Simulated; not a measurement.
C2H4N (charge −1): single-point calculation

C2H4N, charge −1, computed with RKS B3LYP-D4/def2-TZVPPD.

The geometry comes from this level: PBE0-D4/def2-TZVPD.

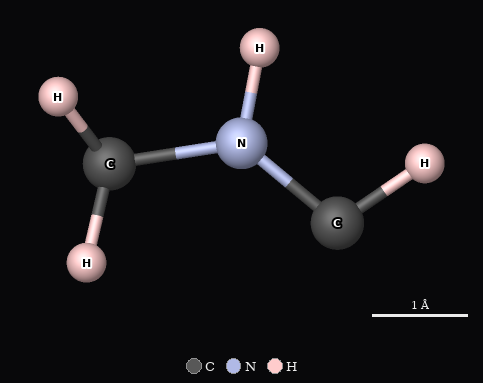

Figure 1. The structure as given in the input (ball-and-stick view, seen on its broad side).

## Input file
```yaml
crystal:
  periodic: [false, false, false]
  atoms:
    - {symbol: C, position_ang: [-1.320107, -0.287459, -0.927143]}
    - {symbol: N, position_ang: [-0.457631, -0.307430, 0.062793]}
    - {symbol: C, position_ang: [0.849382, 0.212267, 0.166196]}
    - {symbol: H, position_ang: [-2.177505, -0.916767, -0.597693]}
    - {symbol: H, position_ang: [-0.679954, -0.844019, 0.903763]}
    - {symbol: H, position_ang: [1.025397, 0.593404, 1.179029]}
    - {symbol: H, position_ang: [1.021282, 0.969479, -0.602030]}
basis:
  gaussian: {orbitals: "def2-TZVPPD.json"}
total_charge: -1
hamiltonian: {xc: {name: B3LYP}, dispersion: d4}
```

Run as:
```bash
dft run in.yaml --threads 2 --pin off --events-out ev --progress --plain --max-ram 4352MiB
```

## Log
```
Functional definition: B3LYP
  name "B3LYP"
  cite "Stephens, Devlin, Chabalowski & Frisch, J. Phys. Chem. 98, 11623 (1994) doi:10.1021/j100096a001"
  cite "Becke, Phys. Rev. A 38, 3098 (1988) doi:10.1103/PhysRevA.38.3098"
  cite "Lee, Yang & Parr, Phys. Rev. B 37, 785 (1988) doi:10.1103/PhysRevB.37.785"
  cite "Vosko, Wilk & Nusair, Can. J. Phys. 58, 1200 (1980) doi:10.1139/p80-159"
  parameter a0 = 0.2
  parameter ax = 0.72
  parameter ac = 0.81
  exchange = (1 - a0 - ax)*slater_x + ax*b88_x + a0*exact_x
  correlation = (1 - ac)*vwn_rpa_c + ac*lyp_c
763 factors; their error is unknown
mean field evaluation 1: about -3624.1182 eV, gradient 3.6e1 eV
mean field evaluation 2: about -3619.3942 eV, gradient 5.4e1 eV
mean field evaluation 4: about -3627.2867 eV, gradient 7.6e0 eV
mean field evaluation 8: about -3627.4323 eV, gradient 4.5e-1 eV
mean field evaluation 16: about -3627.4326 eV, gradient 5.0e-5 eV
mean field -3627.43258431 eV, -133.3056887112 hartree, gradient 5.0e-5 eV, S^2 0.000000; 0 other end points of the search recorded, 0 dependent functions left out
reference -3627.43283819 eV, -133.3056980411 hartree; 12, 12 occupied and 167, 167 virtual orbitals, 763 factors
Total energy: -3627.60780424 eV, -133.3121279250 hartree
```

## Key numbers

| quantity | value |
| --- | --- |
| outcome | converged |
| total energy | −3627.6078 eV |
| mean-field energy | −3627.4328 eV |
| dispersion energy | −0.1750 eV |
| SCF solution under orbital rotations | stable |
| hardware | 2 threads of Arm Neoverse V1, 23 GiB of memory available, shared host |
| wall time | 2.2 s (CPU time 4.2 s) |
| peak memory | 0.26 GiB |
